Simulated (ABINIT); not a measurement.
# GaS (P6_3/mmc): G0W0 in ABINIT against the plane-wave cutoff

Aim: move the plane-wave cutoff of a G0W0 run on GaS (P6_3/mmc) over a wide range.

Calculated with ABINIT 10.8.3; PBE and many-body steps on it, plane waves.

## 1. Starting point

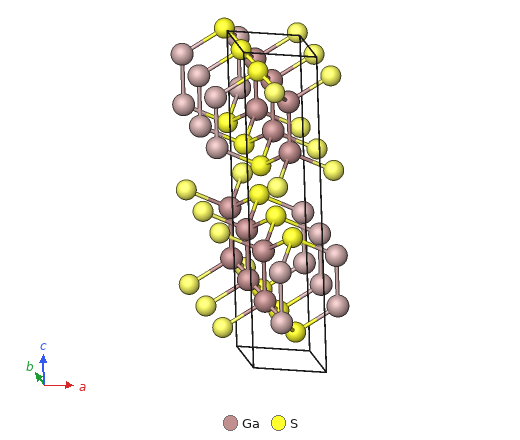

Start, viewed slightly off an axis; gallium pink, sulfur yellow. 1×3×1 cells are drawn. Some periodic images of atoms are drawn too.

The cell and positions come from the Crystallography Open Database and are kept as given unless a step says otherwise.

## 2. Empty states on the mesh, 3×3×1 mesh, 471 bands

This step: ABINIT 10.8.3; DFT, PBE, plane waves, norm-conserving pseudopotentials.

The sums over transitions need many empty states on a uniform mesh; this step solves for them.

Contents of run.abi:

```
acell 3*1.0 Angstrom
rprim 
  3.585000000019 -0.000000000004 0.000000000000
  -1.792500000006 3.104701072586 0.000000000000
  0.000000000000 0.000000000000 15.500000000000
ntypat 2
znucl 31 16
natom 8
typat 1 1 1 1 2 2 2 2
xred 
  0.333333333333 0.666666666667 0.170000000000
  0.666666666667 0.333333333333 0.670000000000
  0.333333333333 0.666666666667 0.330000000000
  0.666666666667 0.333333333333 0.830000000000
  0.333333333333 0.666666666667 0.600000000000
  0.666666666667 0.333333333333 0.100000000000
  0.333333333333 0.666666666667 0.900000000000
  0.666666666667 0.333333333333 0.400000000000
pp_dirpath "pseudos"
pseudos "Ga.upf, S.upf"
ecut 36
ngkpt 3 3 1
nshiftk 1
shiftk 0 0 0
kptopt 1
chksymbreak 0
iscf -2
irdden 1
istwfk *1
nband 471
nbdbuf 42
tolwfr 1e-09
nstep 60
prtvol 0
indata_prefix "in"
outdata_prefix "out"
tmpdata_prefix "tmp"
```

Started as:

```
> OMP_NUM_THREADS=1 mpirun -n 8 abinit run.abi > log
```

Numbers of over 12 decimals in the logs are rounded to 6 here.

Log:

```text
.Version 10.8.3 of ABINIT. v10.8.2 released Aug 2026.

 Symmetries : space group P6_3/m m c (#194); Bravais hP (primitive hexag.)
[... echo of the input left out ...]
== DATASET  1 ==================================================================
-   mpi_nproc: 8, omp_nthreads: 1 (-1 if OMP is not activated)
-    --> not optimal distribution: autoparal keyword recommended in input file <--

--- !DatasetInfo
iteration_state: {dtset: 1, }
dimensions: {natom: 8, nkpt: 3, mband: 471, nsppol: 1, nspinor: 1, nspden: 1, mpw: 12039, }
cutoff_energies: {ecut:  36.0, pawecutdg:  -1.0, }
[...]
3.73081    3.73864    3.73865    3.76245    3.76249    3.76393    3.76400    3.76622
   3.76628    3.77412    3.77466    3.77517    3.77549    3.77609    3.79790    3.79866
   3.80102    3.80273    3.81343    3.82379    3.82430    3.84158    3.84908
 prteigrs : prtvol=0 or 1, do not print more k-points.

== END DATASET(S) ==============================================================
================================================================================

 -outvars: echo values of variables after computation  --------
            nband         471
             nkpt           3
          spgroup         194
 [... the other variables as echoed above ...]

 Calculation completed.
```

Run time: 14 min. Hardware: 8 MPI ranks of AMD EPYC 7R43, shared host; peak memory 1.1 GiB; 1.8 h of CPU time.

This step gave:

| Item | Value |
| --- | --- |
| gap | 1.651 eV |
| k of the valence top | 0, 0, 0 |
| k of the conduction bottom | 0, 0, 0 |
| least direct gap | 1.651 eV |
| k points computed | 3 |
| lowest point of the top converged band, above the valence top | 91.0082 eV |

On this mesh the gap is 1.651 eV.

The density comes from a self-consistent run that is not shown.

## 3. Empty states on the mesh, 3×3×1 mesh, 149 bands

run.abi, as its differences from that of step 2:

```diff
@@ -20,3 +20,3 @@
 pseudos "Ga.upf, S.upf"
-ecut 36
+ecut 22
 ngkpt 3 3 1
@@ -29,4 +29,4 @@
 istwfk *1
-nband 471
-nbdbuf 42
+nband 149
+nbdbuf 12
 tolwfr 1e-09
```

Log:

```text
.Version 10.8.3 of ABINIT. v10.8.2 released Aug 2026.

 Symmetries : space group P6_3/m m c (#194); Bravais hP (primitive hexag.)
[... echo of the input left out ...]
== DATASET  1 ==================================================================
-   mpi_nproc: 8, omp_nthreads: 1 (-1 if OMP is not activated)
-    --> not optimal distribution: autoparal keyword recommended in input file <--

--- !DatasetInfo
iteration_state: {dtset: 1, }
dimensions: {natom: 8, nkpt: 3, mband: 149, nsppol: 1, nspinor: 1, nspden: 1, mpw: 5799, }
cutoff_energies: {ecut:  22.0, pawecutdg:  -1.0, }
[...]
1.34439    1.34439    1.35517    1.35517    1.37697    1.37697    1.38533    1.40034
   1.42272    1.42575    1.42575    1.42686    1.44366    1.44816    1.44963    1.48142
   1.48142    1.50172    1.50172    1.52625    1.56932
 prteigrs : prtvol=0 or 1, do not print more k-points.

== END DATASET(S) ==============================================================
================================================================================

 -outvars: echo values of variables after computation  --------
            nband         149
             nkpt           3
          spgroup         194
 [... the other variables as echoed above ...]

 Calculation completed.
```

Run time: 46 s. Hardware: 8 MPI ranks; peak memory 0.65 GiB; 6 min of CPU time.

This step gave:

```yaml
gap: 1.528 eV
k_of_the_valence_top: 0, 0, 0
k_of_the_conduction_bottom: 0, 0, 0
least_direct_gap: 1.528 eV
k_points_computed: 3
lowest_point_of_the_top_converged_band_above_the_valence_top: 32.51 eV
```

On this mesh the gap is 1.528 eV.

## 4. Empty states on the mesh, 3×3×1 mesh, 149 bands

run.abi, as its differences from that of step 3:

```diff
@@ -20,3 +20,3 @@
 pseudos "Ga.upf, S.upf"
-ecut 22
+ecut 29
 ngkpt 3 3 1
```

Log:

```text
.Version 10.8.3 of ABINIT. v10.8.2 released Aug 2026.

 Symmetries : space group P6_3/m m c (#194); Bravais hP (primitive hexag.)
[... echo of the input left out ...]
== DATASET  1 ==================================================================
-   mpi_nproc: 8, omp_nthreads: 1 (-1 if OMP is not activated)
-    --> not optimal distribution: autoparal keyword recommended in input file <--

--- !DatasetInfo
iteration_state: {dtset: 1, }
dimensions: {natom: 8, nkpt: 3, mband: 149, nsppol: 1, nspinor: 1, nspden: 1, mpw: 8741, }
cutoff_energies: {ecut:  29.0, pawecutdg:  -1.0, }
[...]
1.33913    1.33913    1.35153    1.35153    1.37527    1.37527    1.37644    1.38790
   1.42091    1.42200    1.42200    1.42504    1.44206    1.44741    1.44803    1.47068
   1.47068    1.49623    1.49623    1.51933    1.56591
 prteigrs : prtvol=0 or 1, do not print more k-points.

== END DATASET(S) ==============================================================
================================================================================

 -outvars: echo values of variables after computation  --------
            nband         149
             nkpt           3
          spgroup         194
 [... the other variables as echoed above ...]

 Calculation completed.
```

It took 75 s on 8 MPI ranks; peak memory 0.76 GiB; 10 min of CPU time.

This step gave:

| Quantity | Value |
| --- | --- |
| gap | 1.646 eV |
| k of the valence top | 0, 0, 0 |
| k of the conduction bottom | 0, 0, 0 |
| least direct gap | 1.646 eV |
| k points computed | 3 |
| lowest point of the top converged band, above the valence top | 32.14 eV |

On this mesh the gap is 1.646 eV.

## 5. Empty states on the mesh, 3×3×1 mesh, 149 bands

run.abi, as its differences from that of step 4:

```diff
@@ -20,3 +20,3 @@
 pseudos "Ga.upf, S.upf"
-ecut 29
+ecut 45
 ngkpt 3 3 1
```

Log:

```text
.Version 10.8.3 of ABINIT. v10.8.2 released Aug 2026.

 Symmetries : space group P6_3/m m c (#194); Bravais hP (primitive hexag.)
[... echo of the input left out ...]
== DATASET  1 ==================================================================
-   mpi_nproc: 8, omp_nthreads: 1 (-1 if OMP is not activated)
-    --> not optimal distribution: autoparal keyword recommended in input file <--

--- !DatasetInfo
iteration_state: {dtset: 1, }
dimensions: {natom: 8, nkpt: 3, mband: 149, nsppol: 1, nspinor: 1, nspden: 1, mpw: 16842, }
cutoff_energies: {ecut:  45.0, pawecutdg:  -1.0, }
[...]
1.33858    1.33858    1.35114    1.35114    1.37504    1.37504    1.37535    1.38685
   1.42070    1.42167    1.42167    1.42483    1.44187    1.44726    1.44784    1.46952
   1.46952    1.49572    1.49572    1.51854    1.56642
 prteigrs : prtvol=0 or 1, do not print more k-points.

== END DATASET(S) ==============================================================
================================================================================

 -outvars: echo values of variables after computation  --------
            nband         149
             nkpt           3
          spgroup         194
 [... the other variables as echoed above ...]

 Calculation completed.
```

Elapsed: 2.4 min, on 8 MPI ranks; peak memory 0.97 GiB.

This step gave:

```yaml
gap: 1.651 eV
k_of_the_valence_top: 0, 0, 0
k_of_the_conduction_bottom: 0, 0, 0
least_direct_gap: 1.651 eV
k_points_computed: 3
lowest_point_of_the_top_converged_band_above_the_valence_top: 32.09 eV
```

On this mesh the gap is 1.651 eV.

## 6. Screening, 3×3×1 mesh, 137 bands, screening to 106.1 eV

The RPA dielectric matrix is built and inverted for each q.

This step: RPA screening on PBE, plane waves, norm-conserving pseudopotentials.

run.abi, as its differences from that of step 5:

```diff
@@ -20,3 +20,3 @@
 pseudos "Ga.upf, S.upf"
-ecut 45
+ecut 22
 ngkpt 3 3 1
@@ -26,10 +26,11 @@
 chksymbreak 0
-iscf -2
-irdden 1
 istwfk *1
-nband 149
-nbdbuf 12
-tolwfr 1e-09
-nstep 60
-prtvol 0
+occopt 1
+irdwfk 1
+optdriver 3
+nband 137
+ecuteps 3.9
+inclvkb 2
+awtr 1
+symchi 1
 indata_prefix "in"
```

Log:

```text
.Version 10.8.3 of ABINIT. v10.8.2 released Aug 2026.

 Symmetries : space group P6_3/m m c (#194); Bravais hP (primitive hexag.)
[... echo of the input left out ...]
== DATASET  1 ==================================================================
-   mpi_nproc: 8, omp_nthreads: 1 (-1 if OMP is not activated)

--- !DatasetInfo
iteration_state: {dtset: 1, }
dimensions: {natom: 8, nkpt: 3, mband: 137, nsppol: 1, nspinor: 1, nspden: 1, mpw: 5799, }
cutoff_energies: {ecut:  22.0, pawecutdg:  -1.0, }
electrons: {nelect:   7.60000000E+01, charge:   0.00000000E+00, occopt:   1.00000000E+00, tsmear:   1.00000000E-02, }

 SCREENING: Calculation of the susceptibility and dielectric matrices

 Based on a program developped by R.W. Godby, V. Olevano, G. Onida, and L. Reining.
 Incorporated in ABINIT by V. Olevano, G.-M. Rignanese, and M. Torrent.
.Using double precision arithmetic ; gwpc =  8

[... cell and pseudopotentials left out ...]
--------------------------------------------------------------------------------

 ==== K-mesh for the wavefunctions ====
 Number of points in the irreducible wedge :     3
[... list of points left out ...]
 Together with 24 symmetry operations and time-reversal symmetry
 yields     9 points in the full Brillouin Zone.

 ==== Q-mesh for the screening function ====
 Number of points in the irreducible wedge :     3
[... list of points left out ...]
 Together with 24 symmetry operations and time-reversal symmetry
 yields     9 points in the full Brillouin Zone.

 setmesh: FFT mesh size selected  =    18x   18x   90
          total number of points  =        29160

 vcoul_init : cutoff-mode = AUXILIARY_FUNCTION
 q-points for optical limit:   1
     1)      0.000010    0.000020    0.000030

- screening: taking advantage of time-reversal symmetry
- Maximum band index for partially occupied states nbvw = 38
- Remaining bands to be divided among processors   nbcw = 99
- Number of bands treated by each node ~12

 Number of electrons calculated from density =   76.0000; Expected =   76.0000
 average of density, n =  0.065279
 r_s =    1.5407
 omega_plasma =   24.6458 [eV]

 calculating chi0 at frequencies [eV] :
  1    0.000000E+00    0.000000E+00
  2    0.000000E+00    2.464585E+01

--------------------------------------------------------------------------------
  q-point number  1        q = ( 0.000000, 0.000000, 0.000000) [r.l.u.]
--------------------------------------------------------------------------------
[... chi0 elements left out ...]
 For q-point:  0.000010 0.000020 0.000030
  dielectric constant =   9.9048
  dielectric constant without local fields =  11.3201

  Average fulfillment of the sum rule on Im[epsilon] for q-point    1 :     47.65  [%]
[... wings left out ...]
  q-point number  2        q = ( 0.333333, 0.000000, 0.000000) [r.l.u.]
--------------------------------------------------------------------------------
[... chi0 elements left out ...]
  Average fulfillment of the sum rule on Im[epsilon] for q-point    2 :     43.90  [%]

 [... 1 further q-points ...]
```

Run time: 20 s. Hardware: 8 MPI ranks; peak memory 1.6 GiB.

This step gave:

```yaml
eps_infinity_with_local_fields_on_this_mesh_along_the_program_s_q_direction: 9.905
the_same_without_local_fields: 11.32
plasma_frequency: 24.65 eV
plane_waves_in_the_screening_matrix: 393
```

Local fields lower ε∞ by 13 %. On a Γ-centred mesh this coarse the value itself is usually too large, while a short band sum pulls it down.

## 7. 22 Ha

This step: G0W0 on PBE, plane waves, norm-conserving pseudopotentials.

run.abi, as its differences from that of step 6:

```diff
@@ -29,8 +29,15 @@
 irdwfk 1
-optdriver 3
+optdriver 4
 nband 137
+gwcalctyp 0
+ecutsigx 22
+symsigma 1
+nkptgw 1
+kptgw 
+  0.0000000000 0.0000000000 0.0000000000
+bdgw 
+  36 40
 ecuteps 3.9
-inclvkb 2
-awtr 1
-symchi 1
+irdscr 1
+ppmodel 1
 indata_prefix "in"
```

Log:

```text
.Version 10.8.3 of ABINIT. v10.8.2 released Aug 2026.

 Symmetries : space group P6_3/m m c (#194); Bravais hP (primitive hexag.)
[... echo of the input left out ...]
== DATASET  1 ==================================================================
-   mpi_nproc: 8, omp_nthreads: 1 (-1 if OMP is not activated)

--- !DatasetInfo
iteration_state: {dtset: 1, }
dimensions: {natom: 8, nkpt: 3, mband: 137, nsppol: 1, nspinor: 1, nspden: 1, mpw: 5799, }
cutoff_energies: {ecut:  22.0, pawecutdg:  -1.0, }
electrons: {nelect:   7.60000000E+01, charge:   0.00000000E+00, occopt:   1.00000000E+00, tsmear:   1.00000000E-02, }

 SIGMA: Calculation of the GW corrections

 Based on a program developped by R.W. Godby, V. Olevano, G. Onida, and L. Reining.
 Incorporated in ABINIT by V. Olevano, G.-M. Rignanese, and M. Torrent.
.Using double precision arithmetic ; gwpc =  8

[... cell and pseudopotentials left out ...]
--------------------------------------------------------------------------------

 ==== K-mesh for the wavefunctions ====
 Number of points in the irreducible wedge :     3
[... list of points left out ...]
 Together with 24 symmetry operations and time-reversal symmetry
 yields     9 points in the full Brillouin Zone.

 ==== Q-mesh for screening function ====
 Number of points in the irreducible wedge :     3
[... list of points left out ...]
 Together with 24 symmetry operations and time-reversal symmetry
 yields     9 points in the full Brillouin Zone.

 vcoul_init : cutoff-mode = AUXILIARY_FUNCTION
 q-points for optical limit:   1
     1)      0.000010    0.000020    0.000030
 setmesh: FFT mesh size selected  =    30x   30x  128
          total number of points  =       115200

 Number of electrons calculated from density =   76.0000; Expected =   76.0000
 average of density, n =  0.065279
 r_s =    1.5407
 omega_plasma =   24.6458 [eV]

 === KS Band Gaps ===
  >>>> For spin  1
   Minimum direct gap =   1.5279 [eV], located at k-point      :   0.0000  0.0000  0.0000
   Fundamental gap    =   1.5279 [eV], Top of valence bands at :   0.0000  0.0000  0.0000
                                       Bottom of conduction at :   0.0000  0.0000  0.0000
 SIGMA fundamental parameters:
 PLASMON POLE MODEL  1
 number of plane-waves for SigmaX                 5695
 number of plane-waves for SigmaC and W            393
 number of plane-waves for wavefunctions          5695
 number of bands                                   137
 number of independent spin polarizations            1
 number of spinorial components                      1
 number of k-points in IBZ                           3
 number of q-points in IBZ                           3
 number of symmetry operations                      24
 number of k-points in BZ                            9
 number of q-points in BZ                            9
 number of frequencies for dSigma/dE                 9
 frequency step for dSigma/dE [eV]                0.25
 number of omega for Sigma on real axis              0
 max omega for Sigma on real axis  [eV]           0.00
 zcut for avoiding poles [eV]                     0.10

 EPSILON^-1 parameters (SCR file):
 dimension of the eps^-1 matrix on file            393
 dimension of the eps^-1 matrix used               393
 number of plane-waves for wavefunctions          5695
 number of bands                                   137
 number of q-points in IBZ                           3
 number of frequencies                               2
 number of real frequencies                          1
 number of imag frequencies                          1

 matrix elements of self-energy operator (all in [eV])

 Perturbative Calculation

--- !SelfEnergy_ee
iteration_state: {dtset: 1, }
kpoint     : [   0.000,    0.000,    0.000, ]
spin       : 1
KS_gap     :    1.528
QP_gap     :    2.415
Delta_QP_KS:    0.888
data: !SigmaeeData |
     Band     E0 <VxcDFT>   SigX SigC(E0)      Z dSigC/dE  Sig(E)    E-E0       E
       36   2.346 -13.957 -17.098   2.812   0.776  -0.288 -14.213  -0.256   2.090
       37   2.346 -13.957 -17.098   2.812   0.776  -0.288 -14.213  -0.256   2.090
       38   3.757 -13.132 -15.426   1.938   0.782  -0.278 -13.411  -0.279   3.479
       39   5.285 -12.387  -8.054  -3.567   0.795  -0.257 -11.778   0.609   5.894
       40   6.010 -12.786  -8.244  -3.627   0.790  -0.266 -12.063   0.723   6.733

== END DATASET(S) ==============================================================
================================================================================

 -outvars: echo values of variables after computation  --------
           etotal      0.0000000000E+00
            nband         137
             nkpt           3
          spgroup         194
 [... the other variables as echoed above ...]

 Calculation completed.
```

Wall time 8.2 s (8 MPI ranks); peak memory 1.2 GiB; 63 s of CPU time.

This step gave:

| Item | Value |
| --- | --- |
| G0W0 gap on the points computed | 2.415 eV |
| starting gap on the mesh | 1.528 eV |
| k of the valence top | 0, 0, 0 |
| k of the conduction bottom | 0, 0, 0 |
| Z at the valence top | 0.782 |
| Z at the conduction bottom | 0.795 |
| least direct G0W0 gap on the computed points | 2.415 eV |

[end of part 1 of 2]

[Paths, hosts, dates, memory and timing lines, banners, echoed tables and standing remarks are left out of the program output.]

[Logs are printed without paths, hosts, clocks, repeated set-up lines and the standing remarks that a program may print on its own settings, such as how far it seeks lower states.]

[Runs of the session that timed out or met a known fault of the program may be left out.]

[Hosts, paths, dates, database ids (printed as entryN), source tags and the programs' standing remarks are cut or masked in the printed files.]

[G0W0 gaps are taken among the corrected bands and points alone; a level outside them can change the order at an edge.]

[Where the unnamed code stands beside ABINIT at settings called matched, ABINIT's density can come from a denser mesh and the files from another edition; pairs whose starting gaps differed by over 0.03 eV were left out, so agreement reads better than it is.]
